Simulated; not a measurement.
**Single-point calculation of C2H3FSi**

C2H3FSi, computed with RKS B3LYP-D4/def2-TZVPP.

The geometry comes from this level: PBE0-D4/def2-TZVP.

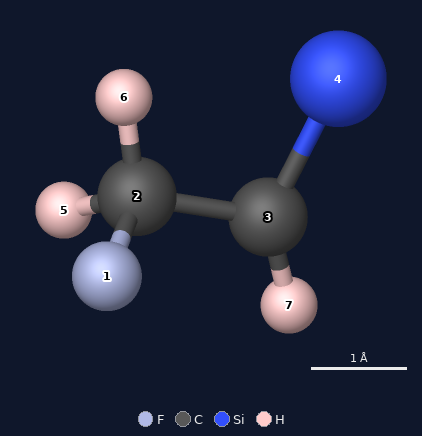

Fig. 1: The input geometry (ball-and-stick view, seen at a tilt; atoms are numbered from 1 in the order of the input).

**Input**
```yaml
crystal:
  periodic: [false, false, false]
  atoms:
    - {symbol: F, position_ang: [0.037269, -0.200424, 1.681853]}
    - {symbol: C, position_ang: [-0.230264, 0.311426, 0.415431]}
    - {symbol: C, position_ang: [0.130883, -0.631476, -0.680258]}
    - {symbol: Si, position_ang: [1.455813, 0.195792, -1.364515]}
    - {symbol: H, position_ang: [-1.288045, 0.594728, 0.401310]}
    - {symbol: H, position_ang: [0.339603, 1.268584, 0.340266]}
    - {symbol: H, position_ang: [-0.445260, -1.538632, -0.794088]}
basis:
  gaussian: {orbitals: def2-TZVPP}
hamiltonian: {xc: {name: B3LYP}, dispersion: d4}
```

Run on 2 threads of Arm Neoverse V2, 23 GiB of memory available, shared host.

Command:
```bash
dft run in.yaml --threads 2 --pin off --events-out ev --progress --plain --max-ram 4352MiB
```

**What the program printed**
```
Functional definition: B3LYP
  name "B3LYP"
  cite "Stephens, Devlin, Chabalowski & Frisch, J. Phys. Chem. 98, 11623 (1994) doi:10.1021/j100096a001"
  cite "Becke, Phys. Rev. A 38, 3098 (1988) doi:10.1103/PhysRevA.38.3098"
  cite "Lee, Yang & Parr, Phys. Rev. B 37, 785 (1988) doi:10.1103/PhysRevB.37.785"
  cite "Vosko, Wilk & Nusair, Can. J. Phys. 58, 1200 (1980) doi:10.1139/p80-159"
  parameter a0 = 0.2
  parameter ax = 0.72
  parameter ac = 0.81
  exchange = (1 - a0 - ax)*slater_x + ax*b88_x + a0*exact_x
  correlation = (1 - ac)*vwn_rpa_c + ac*lyp_c
984 factors; their error is unknown
mean field evaluation 1: about -12705.5710 eV, gradient 7.0e1 eV
mean field evaluation 2: about -12639.1280 eV, gradient 1.5e2 eV
mean field evaluation 4: about -12717.2934 eV, gradient 1.0e1 eV
mean field evaluation 8: about -12717.5401 eV, gradient 1.3e-1 eV
mean field evaluation 16: about -12717.5476 eV, gradient 6.0e-5 eV
mean field -12717.54755771 eV, -467.3612524825 hartree, gradient 8.2e-5 eV, S^2 0.000000; 0 other end points of the search recorded, 0 dependent functions left out
reference -12717.54777938 eV, -467.3612606286 hartree; 19, 19 occupied and 158, 158 virtual orbitals, 984 factors
Total energy: -12717.77278918 eV, -467.3695295865 hartree
```

**Summary**

```csv
quantity,value
outcome,converged
total energy,−12717.7728 eV
mean-field energy,−12717.5478 eV
dispersion energy,−0.2250 eV
SCF solution under orbital rotations,stable
wall time,2.9 s (CPU time 5.2 s)
peak memory,0.37 GiB
```
